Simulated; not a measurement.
# Sb2S3 (Stibnite): the HSE06 gap against the k mesh of the hybrid

Wanted: the cheapest k mesh of the hybrid that holds the HSE06 gap of Sb2S3 (Stibnite).

Method: DFT, HSE06, plane waves, PAW, in the unnamed code.

### 1. The structure

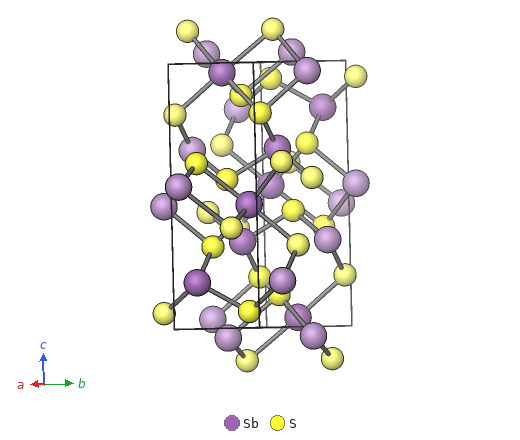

The cell as given, slightly off an axis (antimony purple, sulfur yellow). Some periodic images of atoms are drawn too.

The cell and positions come from the Crystallography Open Database and are kept as given unless a step says otherwise. Spin-orbit coupling is left out unless a step names it. The default PAW set here is soft_2. Its files were made with PBE.

### 2. k mesh of the hybrid: 1×2×1

File input.yaml:

```yaml
crystal:
  lattice:
    - [11.311, 0.0, 0.0]
    - [0.0, 3.8389, 0.0]
    - [0.0, 0.0, 11.223]
  atoms:
    - { symbol: Sb, position: [0.47061, 0.25, 0.32595] }
    - { symbol: Sb, position: [0.02939, 0.75, 0.82595] }
    - { symbol: Sb, position: [0.97061, 0.25, 0.17405] }
    - { symbol: Sb, position: [0.52939, 0.75, 0.67405] }
    - { symbol: Sb, position: [0.35059, 0.75, 0.03602] }
    - { symbol: Sb, position: [0.14941, 0.25, 0.53602] }
    - { symbol: Sb, position: [0.85059, 0.75, 0.46398] }
    - { symbol: Sb, position: [0.64941, 0.25, 0.96398] }
    - { symbol: S, position: [0.29214, 0.25, 0.19181] }
    - { symbol: S, position: [0.20786, 0.75, 0.69181] }
    - { symbol: S, position: [0.79214, 0.25, 0.30819] }
    - { symbol: S, position: [0.70786, 0.75, 0.80819] }
    - { symbol: S, position: [0.5498, 0.75, 0.123] }
    - { symbol: S, position: [0.9502, 0.25, 0.623] }
    - { symbol: S, position: [0.0498, 0.75, 0.377] }
    - { symbol: S, position: [0.4502, 0.25, 0.877] }
    - { symbol: S, position: [0.3751, 0.75, 0.4389] }
    - { symbol: S, position: [0.1249, 0.25, 0.9389] }
    - { symbol: S, position: [0.8751, 0.75, 0.0611] }
    - { symbol: S, position: [0.6249, 0.25, 0.5611] }
kpoints:
  mp_grid: { grid: [1, 2, 1] }
  band_path:
    path:
      - [0.0, 0.0, 0.0]
      - [0.5, 0.0, 0.0]
      - [0.5, 0.5, 0.0]
      - [0.0, 0.5, 0.0]
      - [0.0, 0.0, 0.5]
      - [0.5, 0.0, 0.5]
      - [0.5, 0.5, 0.5]
      - [0.0, 0.5, 0.5]
      - [0.0, 0.0, 0.45]
    npoints: 1
hamiltonian:
  xc: hse06
scf:
  occupations: { method: fixed }
  n_extra_bands: 10
output:
  eigenvalues: true
  write_density: true
  write_potential: true
  elf: true
  volumetric_format: npy
```

Run with:

```console
> dft run input.yaml --threads 3 --pin off --max-ram 92160MiB --backend cuda --events-out ev --progress --plain --runs-dir out --devices 1 --max-vram 13GiB
```

Numbers of over 12 decimals in the logs are rounded to 6 here.

Output:

```text
scf.n_extra_bands = 10 over 96 filled bands (N_el = 192.0): the run solves 106 bands
exact exchange: scf.exx.singularity resolves to wigner_seitz, which cuts the screened interaction at the faces of the exchange supercell's Wigner-Seitz cell, so that each pair interacts once, at the shortest of its separations (the periodic images that this leaves out come, for a point-like exchange hole, to about 0.024 eV on a filled level). The cut falls within the interaction's reach, and what an exchange supercel [...]
GPUs: using 1 of 1 available (devices: 1).
Engine: dft, x86_64-unknown-linux-gnu
Pseudopotentials: kind: paw
Pseudopotential: Sb, paw, valence charge 15, recommended cutoff 420 eV (normal), Sb.paw
Pseudopotential: S, paw, valence charge 6, recommended cutoff 420 eV (normal), S.paw
Functional definition: HSE06
  parameter a = 0.25
  parameter omega = 0.11/bohr
  exchange = pbe_x - a*pbe_x_sr(omega) + a*exact_x_sr(omega)
  correlation = pbe_c
davidson cushion auto → on  (no smearing: the cushion is to keep the highest requested band from converging to the state above it; pin scf.eigensolver.cushion to override)
device memory: the entry about to start is reckoned to put 3.7 GiB on a device that reports 43.9 GiB free (of which the cap on the GPU budget leaves the run 13.0 GiB)
GPU FFT provider: cuFFT
GPU libraries: cuBLAS 13.8.2, cuFFT 12.4.0, cuSOLVER 12.3.4
Crystal: 20 atoms, lattice volume = 487.323 Å³
Basis set: ecut = 420 eV, 9525 PW (Γ)
Bands: 106, of which v1, the nominal top of the filled ones, is band 96 counted from 1 (95 counted from 0)
Symmetry: 8 space group operations
Space group: Pnma (ITA 62), of the structure as read, at distance tolerance 7.9e-5 Å
k-points: 2
Non-local potential: Sb, projectors of the file, l = 0: 2, l = 1: 2, l = 2: 2, l = 3: 2
Non-local potential: S, projectors of the file, l = 0: 2, l = 1: 2, l = 2: 2
PAW form: soft (Blöchl's): semilocal exchange-correlation on the pseudo side does not see the compensation charge
PAW frozen core: Sb, regenerated for the run's functional, and the local potential with it (the file was generated under x = pbe(κ = 0.804, μ = 0.219515), c = pbe(β = 0.066725))
PAW frozen core: S, regenerated for the run's functional, and the local potential with it (the file was generated under x = pbe(κ = 0.804, μ = 0.219515), c = pbe(β = 0.066725))
PAW one-centre angular grid: Sb, 590 points (default); XC on 64 Gauss nodes
PAW one-centre angular grid: S, 110 points (default); XC on 64 Gauss nodes
Initial density: superposition of atomic densities (neutral atoms: chi_scale 0, normalization atom), corrected by the library's trained network
Initial wavefunctions: pseudopotential atomic-orbital guess
GPU buffer pool allocated for 172800 grid points (all kernels)
GPU transforms: local potential and band sums: pruned to the plane-wave sphere, on 75×25×75
Functional: x = pbe(κ = 0.804, μ = 0.219515), c = pbe(β = 0.066725), warm-up for x = pbe(κ = 0.804, μ = 0.219515) + 0.25 (exact − pbe) at short range (hse, ω = 0.207870 Å⁻¹), c = pbe(β = 0.066725); HSE06 as pw.x's `hse` composes it (authors' and Libxc's form: `xc: wpbeh`)
SCF iter   1: F=—  HF=-62703.996237 eV  |F-HF|=—  |Δ(HF+E_count)|=         —  Δρ=3.77e-3  dr2=1.07e-1  ethr=1.77e-3  ⟨swp⟩=6.5  Hψ=942  notcnv=0
preconditioner: auto → none  [insulator: Δε(μ)=1.394 eV  Ē_g=7.739 eV  n_scr=110 (ndim 8)  ℏωp=17.8 eV  f_vac=0.022]
SCF iter   2: F=—  HF=-62703.996262 eV  |F-HF|=—  |Δ(HF+E_count)|=   2.51e-5  Δρ=2.53e-3  dr2=9.76e-2  ethr=5.56e-5  ⟨swp⟩=5.0  Hψ=611  notcnv=0
SCF iter   3: F=—  HF=-62703.982190 eV  |F-HF|=—  |Δ(HF+E_count)|=   1.41e-2  Δρ=1.27e-3  dr2=1.80e-2  ethr=5.08e-5  ⟨swp⟩=4.0  Hψ=521  notcnv=0
iter 4 solved again at ethr=8.68e-7 eV; its pass at ethr=9.37e-6 eV (dr2=1.67e-3 eV) is discarded
SCF iter   4: F=—  HF=-62703.980693 eV  |F-HF|=—  |Δ(HF+E_count)|=   1.50e-3  Δρ=5.62e-4  dr2=1.75e-3  ethr=8.68e-7  ⟨swp⟩=3.0  Hψ=972  notcnv=0
[...]
SCF iter   3: F=—  HF=-62743.432101 eV  |F-HF|=—  |Δ(HF+E_count)|=   6.50e-2  Δρ=1.50e-3  dr2=1.51e-2  ethr=7.84e-7  ⟨swp⟩=5.0  Hψ=810  notcnv=0
SCF iter   4: F=—  HF=-62743.428060 eV  |F-HF|=—  |Δ(HF+E_count)|=   4.04e-3  Δρ=3.55e-4  dr2=2.82e-3  ethr=7.84e-7  ⟨swp⟩=5.0  Hψ=754  notcnv=0
SCF iter   5: F=—  HF=-62743.427594 eV  |F-HF|=—  |Δ(HF+E_count)|=   4.66e-4  Δρ=1.77e-4  dr2=6.96e-4  ethr=7.84e-7  ⟨swp⟩=4.0  Hψ=554  notcnv=0
SCF iter   6: F=—  HF=-62743.431244 eV  |F-HF|=—  |Δ(HF+E_count)|=   3.65e-3  Δρ=2.65e-4  dr2=5.88e-4  ethr=9.34e-8  ⟨swp⟩=4.0  Hψ=692  notcnv=0
SCF iter   7: F=-62743.431072 eV  HF=-62743.431078 eV  |F-HF|=5.61e-6  |Δ(HF+E_count)|=   1.67e-4  Δρ=4.52e-5  dr2=3.23e-5  ethr=9.34e-8  ⟨swp⟩=4.0  Hψ=624  notcnv=0
SCF 2 stopped early in 7 iterations: F = -62743.431072 eV  dr2 = 3.23e-5
  greatest PAW one-centre occupation: 0.996 electrons in one spin orbital (limit 2), on the Sb atom at site 4 (counted from 0), in its partial waves of l = 2
hybrid outer 1: dexx = +8.288e-2 eV, tail = 5.91e-4 eV
GPU FFT provider: cuFFT
GPU libraries: cuBLAS 13.8.2, cuFFT 12.4.0, cuSOLVER 12.3.4
GPU buffer pool allocated for 172800 grid points (all kernels)
GPU transforms: local potential and band sums: pruned to the plane-wave sphere, on 75×25×75
Exchange kernel: α = 0.2500, screened, ω = 0.2079 Å⁻¹, Wigner–Seitz truncation, v(0) = 879.5391 eV·Å³, q-mesh 1×2×1, nearest image of the exchange supercell L = 7.68 Å, pair-density grid 50×18×50, without the augmentation charges, whose exchange is taken in its separable form by FFT convolution over the k-point mesh (sized by the pseudopotential files, 75×25×75 at the most), smooth part of the exact exchange by density-matrix convolution in up to 2.09 GiB of GPU memory as planned if the GPU has room (build and FFT work areas not counted)
Frozen-core exchange: fock
SCF iter   1: F=—  HF=-62743.426887 eV  |F-HF|=—  |Δ(HF+E_count)|=         —  Δρ=6.43e-5  dr2=3.36e-5  ethr=1.54e-6  ⟨swp⟩=3.0  Hψ=488  notcnv=0
preconditioner: auto → none  [insulator: Δε(μ)=1.951 eV  Ē_g=9.022 eV  n_scr=110 (ndim 8)  ℏωp=17.8 eV  f_vac=0.025]
SCF iter   2: F=—  HF=-62743.426901 eV  |F-HF|=—  |Δ(HF+E_count)|=   1.33e-5  Δρ=3.53e-5  dr2=7.69e-6  ethr=1.52e-8  ⟨swp⟩=4.0  Hψ=654  notcnv=0
iter 3 solved again at ethr=2.11e-10 eV; its pass at ethr=3.03e-9 eV (dr2=4.05e-7 eV) is discarded
SCF iter   3: F=—  HF=-62743.426899 eV  |F-HF|=—  |Δ(HF+E_count)|=   1.51e-6  Δρ=1.28e-5  dr2=5.45e-7  ethr=2.11e-10  ⟨swp⟩=3.0  Hψ=984  notcnv=0
SCF iter   4: F=—  HF=-62743.426901 eV  |F-HF|=—  |Δ(HF+E_count)|=   1.33e-6  Δρ=5.46e-6  dr2=2.35e-7  ethr=2.11e-10  ⟨swp⟩=5.0  Hψ=604  notcnv=0
SCF iter   5: F=-62743.426900 eV  HF=-62743.426900 eV  |F-HF|=3.39e-8  |Δ(HF+E_count)|=   4.14e-8  Δρ=1.94e-6  dr2=8.06e-8  ethr=1.19e-10  ⟨swp⟩=3.5  Hψ=554  notcnv=0
SCF 3 converged in 5 iterations: F = -62743.426900 eV  dr2 = 8.06e-8
[...]
hybrid outer 2: dexx = +2.268e-5 eV, tail = 3.35e-7 eV, Δε = 1.35e-3 eV (about 4.69e-5 eV left of the loop's levels)
device memory: the entry about to start is reckoned to put 2.1 GiB on a device that reports 34.7 GiB free (of which the cap on the GPU budget leaves the run 13.0 GiB)
NSCF: frozen V_eff on 9 k-points
hybrid SCF converged: 2 outer / 12 inner (+5 warm-up), last move |dexx| = 2.27e-5 eV, tail = 3.35e-7 eV
Stability not checked: this state was not tested for a lower state beside it, because the functional holds exact exchange (a hybrid, or Hartree-Fock), whose exchange loop this test does not read (fock_operator; see scf.lower_state_search)
Free energy (F): -62743.426899 eV
Frozen-core exchange: fock
Harris-Foulkes:  -62743.426899 eV  (|F-HF|=3.39e-8)
Internal energy: -62743.426899 eV  (E = F + TS)
E sigma→0 (E₀):  -62743.426899 eV
Fermi energy:    6.910701 eV
--- Per-component energies (eV) ---
  E_band       = -1874.448653
  E_kinetic    = 2923.642828
  E_local      = -15900.680721  (includes V_loc(G=0)·N_el)
  E_nonlocal   = 3231.094153
  E_hartree    = 7008.642020
  E_xc         = -1825.187315
  E_vxc        = -1463.502440  (∫ρ·V_xc dr)
  E_exx        = -458.805832  (= α·E_x^exact, valence–valence)
  E_paw        = -43827.278247  (= ΣΔE_a)
  E_vpaw       = -3764.667680  (= ΣTr[D̂ρ^β])
  E_aug_tail   = 0.000008  (compensation charges beyond the density's cutoff)
  E_ewald      = -13893.936097
  E_core_change = -0.917698  (= ΣΔE_core)
  E_smearing   = -0.000000  (= −TS)
  E_closure    = -0.000000  (closes the sum)
  Σ components = -62743.426899   (vs F -62743.426899, Δ=7.28e-12)
--- Band table (eV) ---
  k-point 0: bands = [... 92 lower, 6.5886, 6.5930, 6.6584, 6.9107, 8.8618, 9.0074, 9.0996, 9.3421, ... 6 higher]
  k-point 1: bands = [... 92 lower, 6.0499, 6.0499, 6.5743, 6.5743, 9.6795, 9.6795, 9.7679, 9.7679, ... 6 higher]
```

The job ended after 39 s (1 × NVIDIA H100 80GB HBM3 (shared by 6 runs) with 3 threads of AMD EPYC 7R13 (Zen 3), shared host; peak memory 1.5 GiB; 56 s of CPU time).

Numbers from this step:

```yaml
gap: 1.855 eV
valence_top_at: Γ
conduction_bottom_at: Z
least_direct_gap: 1.951 eV
exact_exchange_fraction: 0.25
```

The gap is indirect, with the least direct gap 0.10 eV higher.

### 3. k mesh of the hybrid: 2×4×2

input.yaml, as its differences from that of step 2:

```diff
@@ -27,3 +27,3 @@
 kpoints:
-  mp_grid: { grid: [1, 2, 1] }
+  mp_grid: { grid: [2, 4, 2] }
   band_path:
```

Output:

```text
[...]
GPUs: using 1 of 1 available (devices: 1).
[...]
GPU FFT provider: cuFFT
GPU libraries: cuBLAS 13.8.2, cuFFT 12.4.0, cuSOLVER 12.3.4
Crystal: 20 atoms, lattice volume = 487.323 Å³
Basis set: ecut = 420 eV, 9525 PW (Γ)
Bands: 106, of which v1, the nominal top of the filled ones, is band 96 counted from 1 (95 counted from 0)
Symmetry: 8 space group operations
[...]
k-points: 12 of 16
[...]
E sigma→0 (E₀):  -62745.111933 eV
Fermi energy:    6.923356 eV
[...]
--- Band table (eV; the first three rows and the last of 12) ---
  k-point 0: bands = [... 92 lower, 6.5816, 6.5838, 6.6550, 6.9234, 8.8227, 8.9628, 9.0442, 9.2821, ... 6 higher]
  k-point 1: bands = [... 92 lower, 6.5923, 6.5923, 6.7390, 6.7390, 8.7392, 8.7392, 9.5884, 9.5884, ... 6 higher]
  k-point 2: bands = [... 92 lower, 6.1439, 6.3169, 6.3360, 6.4821, 8.9960, 9.5857, 9.8290, 10.0536, ... 6 higher]
  k-point 11: bands = [... 92 lower, 5.9042, 5.9042, 5.9042, 5.9042, 9.5563, 9.5563, 9.5563, 9.5563, ... 6 higher]
[key lines of the parts left out:]
Free energy (F): -62745.111933 eV
```

Run time: 1.9 min. Hardware: 1 × NVIDIA H100 80GB HBM3 (shared by 6 runs) with 3 threads; peak memory 2.2 GiB.

Numbers from this step:

| Quantity | Value |
| --- | --- |
| gap | 1.816 eV |
| valence top at | Γ |
| conduction bottom at | Z |
| least direct gap | 1.899 eV |

The gap is 1.816 eV, −0.039 eV from the run before at this level.

### 4. k mesh of the hybrid: 2×6×2

input.yaml, as its differences from that of step 3:

```diff
@@ -27,3 +27,3 @@
 kpoints:
-  mp_grid: { grid: [2, 4, 2] }
+  mp_grid: { grid: [2, 6, 2] }
   band_path:
```

Output:

```text
[...]
GPUs: using 1 of 1 available (devices: 1).
[...]
GPU FFT provider: cuFFT
GPU libraries: cuBLAS 13.8.2, cuFFT 12.4.0, cuSOLVER 12.3.4
Crystal: 20 atoms, lattice volume = 487.323 Å³
Basis set: ecut = 420 eV, 9525 PW (Γ)
Bands: 106, of which v1, the nominal top of the filled ones, is band 96 counted from 1 (95 counted from 0)
Symmetry: 8 space group operations
[...]
k-points: 16 of 24
[...]
E sigma→0 (E₀):  -62745.076580 eV
Fermi energy:    6.922566 eV
[...]
--- Band table (eV; the first three rows and the last of 16) ---
  k-point 0: bands = [... 92 lower, 6.5828, 6.5838, 6.6549, 6.9226, 8.8220, 8.9610, 9.0430, 9.2807, ... 6 higher]
  k-point 1: bands = [... 92 lower, 6.5929, 6.5929, 6.7382, 6.7382, 8.7377, 8.7377, 9.5894, 9.5894, ... 6 higher]
  k-point 2: bands = [... 92 lower, 6.3984, 6.4726, 6.4936, 6.6112, 9.2464, 9.2635, 9.6010, 9.8069, ... 6 higher]
  k-point 15: bands = [... 92 lower, 5.9067, 5.9067, 5.9067, 5.9067, 9.5560, 9.5560, 9.5560, 9.5560, ... 6 higher]
[key lines of the parts left out:]
Free energy (F): -62745.076580 eV
```

Elapsed: 2.6 min, on 1 × NVIDIA H100 80GB HBM3 (shared by 6 runs) with 3 threads; peak memory 2.5 GiB.

This step gave:

- gap: 1.815 eV
- valence top at: Γ
- conduction bottom at: Z
- least direct gap: 1.899 eV

The gap is 1.815 eV, −0.001 eV from the run before at this level.

### 5. The series

Differences are against the last row; a negative gap means that bands overlap, and a run with a band path holds that path's time. Times are wall times on 1 × NVIDIA H100 80GB HBM3 (shared by 6 runs) with 3 threads of AMD EPYC 7R13 (Zen 3), shared host, good to a factor of about two.

| k mesh of the hybrid | gap (eV) | direct gap (eV) | gap error (eV) | energy error (meV/atom) | irreducible k | time |
| --- | --- | --- | --- | --- | --- | --- |
| 1×2×1 | 1.855 | 1.951 | +0.039 | +82.5 | 2 | 39 s |
| 2×4×2 | 1.816 | 1.899 | +0.001 | −1.8 | 12 | 1.9 min |
| 2×6×2 | 1.815 | 1.899 | +0.000 | +0.0 | 16 | 2.6 min |

### 6. Summary of results

* 1×2×1: 1.855 eV
* 2×4×2: 1.816 eV
* 2×6×2: 1.815 eV

The gap holds to 0.02 eV from 2×4×2 on. At 1×2×1 the gap is off by +0.039 eV and the energy by +82 meV/atom. The gap is read over the mesh and added points near the edges, so meshes differ mainly through the density and, for a hybrid, the exchange operator.

[Paths, hosts, dates, memory and timing lines, banners, echoed tables and standing remarks are left out of the program output.]

[Logs are printed without paths, hosts, clocks, repeated set-up lines and the standing remarks that a program may print on its own settings, such as how far it seeks lower states.]

[Runs of the session that timed out or met a known fault of the program may be left out.]

[Cells called generated may have been cut or substituted from an entry of the Crystallography Open Database or the Materials Project.]

[Hosts, paths, dates, database ids (printed as entryN), source tags and the programs' standing remarks are cut or masked in the printed files.]
